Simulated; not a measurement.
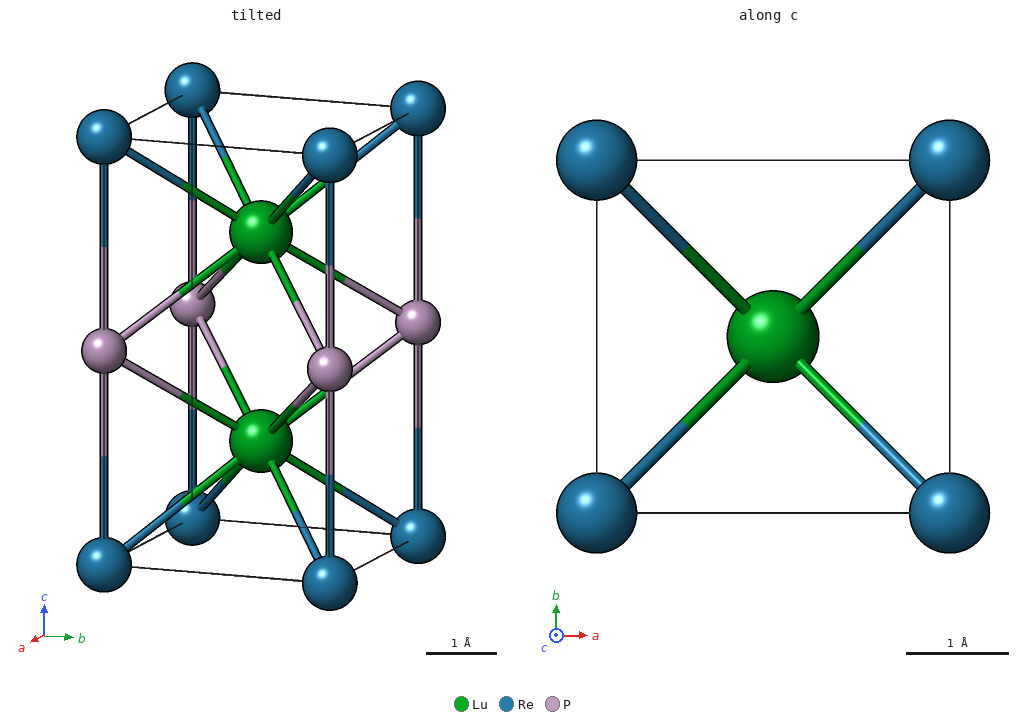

Shown here is a ball-and-stick view of the crystal, taken slightly off an axis and along the c axis. The conventional unit cell is drawn as a box. Cell: a = 3.48 Å, b = 3.48 Å, c = 6.28 Å, α = 90.00°, β = 90.00°, γ = 90.00°.

Starting structure: a structure type filled with these elements by a generator (whether the compound takes this form wasn't checked). Earlier steps of the study may have refined or changed the cell and positions. It was the input of a calculation with the program.

> Describe the arrangement of the atoms.

Its composition is Lu$_{2}$ReP. It belongs to space group P4/mmm (No. 123) and has a primitive tetragonal lattice. There are 4 atoms in the cell: 2 Lu, 1 Re, 1 P. Lu is coordinated by four Re and four P in a cubic arrangement (about 2.9 Å to Re, 2.9 Å to P). The neighbours of Re are eight Lu and two P (about 2.9 Å to Lu, 3.1 Å to P). Around each P lie eight Lu and two Re (about 2.9 Å to Lu, 3.1 Å to Re). The bonds build a three-dimensional framework.

Theory: DFT PBE, scalar-relativistic, plane waves, PAW. Numerical settings: a kinetic-energy cutoff of 420 eV, Brillouin-zone sampling on a 14×14×8 mesh, Gaussian smearing of 0.1 eV, no spin polarisation.

> What is the band gap, if any?

A metal: bands cross the Fermi level.

> List the Bader charges.

Lu +1.41 e; Re -1.40 e; P -1.42 e.

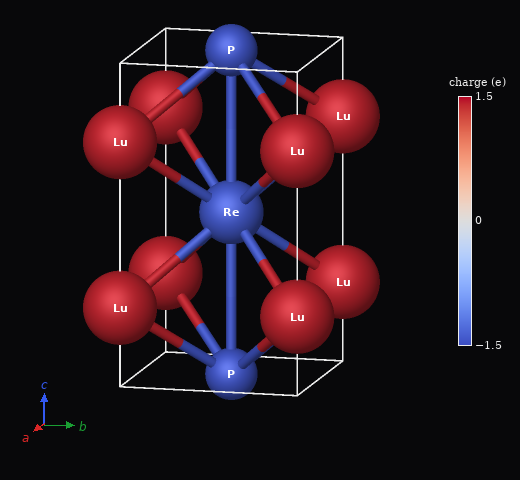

The atoms coloured by those charges. The run's cell of 4 atoms is drawn, so axes and origin can differ from the first picture.

> Can this geometry be taken as optimised?

Yes. The largest force is 0.01 eV/Å. The pressure is 0.0 GPa, close to zero.

The PBE single point behind this (4 atoms in its input) took 92 s on one thread of Arm Neoverse V2, with a peak memory of 0.83 GiB. Launch command: `dft run input.yaml --threads 1 --pin off --max-ram 2560MiB --backend cpu --events-out ev --progress --plain --runs-dir out`. The host was shared, so the time is rough. The program was a development build.
